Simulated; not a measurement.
## Geometry relaxation, with input and output: SiH3Cl

SiH3Cl, computed with RKS PBE0-D4/def2-TZVP.

Figures and captions count atoms from 1; the log counts them from 0 in places.

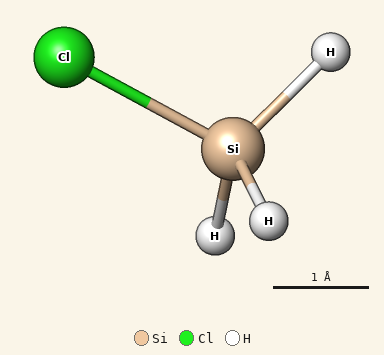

Fig. 1: The starting structure (ball-and-stick view, seen at an oblique angle).

**Input**
```yaml
crystal:
  periodic: [false, false, false]
  atoms:
    - {symbol: Si, position_ang: [0.200044, 0.032706, 2.148706]}
    - {symbol: Cl, position_ang: [-1.193132, 1.409819, 1.528546]}
    - {symbol: H, position_ang: [1.280102, 0.749758, 2.864208]}
    - {symbol: H, position_ang: [0.738806, -0.661028, 0.957466]}
    - {symbol: H, position_ang: [-0.466750, -0.931670, 3.053154]}
basis:
  gaussian: {orbitals: def2-TZVP}
hamiltonian: {xc: pbe0, dispersion: d4}
relax: {f_tol: 0.005, max_steps: 200}
```

Machine: 4 threads of Arm Neoverse V1, 23 GiB of memory available, shared host.

Launch command:
```bash
dft run in.yaml --threads 4 --pin off --events-out ev --progress --plain --max-ram 9574MiB
```

**The program's output**
```
Functional definition: PBE0
  name "PBE0"
  cite "Adamo & Barone, J. Chem. Phys. 110, 6158 (1999) doi:10.1063/1.478522"
  cite "Perdew, Burke & Ernzerhof, Phys. Rev. Lett. 77, 3865 (1996) doi:10.1103/PhysRevLett.77.3865"
  parent pbe
  parameter a = 0.25
  parameter kappa = 0.804
  parameter beta = 0.06672455060314922
  exchange = (1 - a)*pbe_x(kappa = kappa, mu = beta*pi^2/3) + a*exact_x
  correlation = pbe_c(beta = beta)
668 factors; their error is unknown
mean field evaluation 1: about -20442.9753 eV, gradient 1.0e1 eV
mean field evaluation 2: about -20443.1906 eV, gradient 6.3e0 eV
mean field evaluation 4: about -20443.2637 eV, gradient 1.6e-1 eV
mean field evaluation 8: about -20443.3342 eV, gradient 2.2e-2 eV
mean field -20443.33415926 eV, -751.2786733631 hartree, gradient 1.6e-5 eV, S^2 0.000000; 0 other end points of the search recorded, 0 dependent functions left out
the calculation of the forces begins
reference -20443.33418567 eV, -751.2786743339 hartree; 17, 17 occupied and 75, 75 virtual orbitals, 668 factors
relax step   1: F+E_penalty+E_count = -20443.39647381 eV  Δ(F+E_penalty+E_count) = +0.000e0 eV  max|allowed force component| = 2.887e-2 eV/Å  Δτ_max = 0.0000 Å  (21 SCF iters, accepted)
these checks for a lower state are left out or cut short: starts, cluster_reference, orbital_swaps, neighbouring_geometries, increment
668 factors; their error is unknown
mean field evaluation 16: about -20443.3342 eV, gradient 1.0e-1 eV
mean field -20443.33419531 eV, -751.2786746880 hartree, gradient 2.1e-5 eV, S^2 0.000000; 0 other end points of the search recorded, 0 dependent functions left out
the calculation of the forces begins
reference -20443.33422172 eV, -751.2786756585 hartree; 17, 17 occupied and 75, 75 virtual orbitals, 668 factors
relax step   2: F+E_penalty+E_count = -20443.39650999 eV  Δ(F+E_penalty+E_count) = -3.618e-5 eV  max|allowed force component| = 3.825e-3 eV/Å  Δτ_max = 0.0021 Å  (19 SCF iters, accepted)
668 factors; their error is unknown
mean field evaluation 32: about -20443.3342 eV, gradient 3.4e-3 eV
mean field -20443.33419531 eV, -751.2786746880 hartree, gradient 2.1e-5 eV, S^2 0.000000; 1 other end points of the search recorded, 0 dependent functions left out
the calculation of the forces begins
reference -20443.33422172 eV, -751.2786756585 hartree; 17, 17 occupied and 75, 75 virtual orbitals, 668 factors
Total energy: -20443.39653640 eV, -751.2809656809 hartree
Atom 0 at     0.198655     0.034056     2.149535 Å, force    -0.001391     0.001865    -0.001398 eV/Å
Atom 1 at    -1.193199     1.409972     1.526980 Å, force     0.003488    -0.003535     0.003825 eV/Å
Atom 2 at     1.280977     0.748635     2.864023 Å, force    -0.001494     0.002013     0.000759 eV/Å
Atom 3 at     0.738173    -0.660219     0.958411 Å, force     0.001495    -0.002163    -0.003765 eV/Å
Atom 4 at    -0.465535    -0.932859     3.053131 Å, force    -0.002099     0.001819     0.000578 eV/Å
Dipole moment:     0.177586    -0.175566     0.079691 e Å
```

**Trajectory as extended XYZ (Å, eV, eV/Å), 2 frames, from step=1 to step=2**
```
5
Properties=species:S:1:pos:R:3:forces:R:3 step=1 energy=-20443.39647
Si    0.2000    0.0327    2.1487   -0.0283   0.0289   0.0116
Cl   -1.1931    1.4098    1.5285    0.0133  -0.0129   0.0010
H     1.2801    0.7498    2.8642    0.0041  -0.0053  -0.0027
H     0.7388   -0.6610    0.9575    0.0054  -0.0059  -0.0075
H    -0.4667   -0.9317    3.0532    0.0055  -0.0047  -0.0025
5
Properties=species:S:1:pos:R:3:forces:R:3 step=2 energy=-20443.39651
Si    0.1987    0.0341    2.1495   -0.0014   0.0019  -0.0014
Cl   -1.1932    1.4100    1.5270    0.0035  -0.0035   0.0038
H     1.2810    0.7486    2.8640   -0.0015   0.0020   0.0008
H     0.7382   -0.6602    0.9584    0.0015  -0.0022  -0.0038
H    -0.4655   -0.9329    3.0531   -0.0021   0.0018   0.0006
```

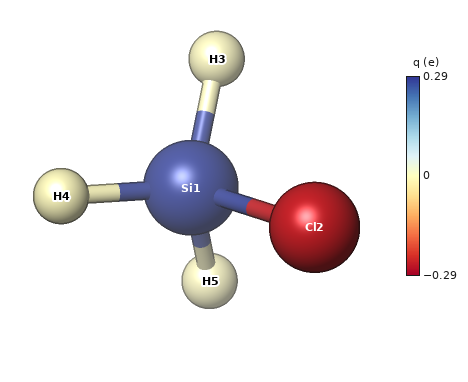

Fig. 2: Mulliken charges, as the colour of each atom (ball-and-stick view, seen at an oblique angle; atoms are numbered from 1 in the order of the input; Mulliken charges depend strongly on the basis). By element: Si +0.28, Cl −0.25 and H −0.01 e.

**Summary**

| quantity | value |
| --- | --- |
| outcome | converged |
| total energy | −20443.3965 eV |
| mean-field energy | −20443.3342 eV |
| dispersion energy | −0.0623 eV |
| SCF solution under orbital rotations | stable |
| largest force (length of the vector) at the end | 0.006 eV/Å |
| dipole moment | 1.26 D |
| wall time | 1.6 s (CPU time 5.4 s) |
| peak memory | 0.48 GiB |
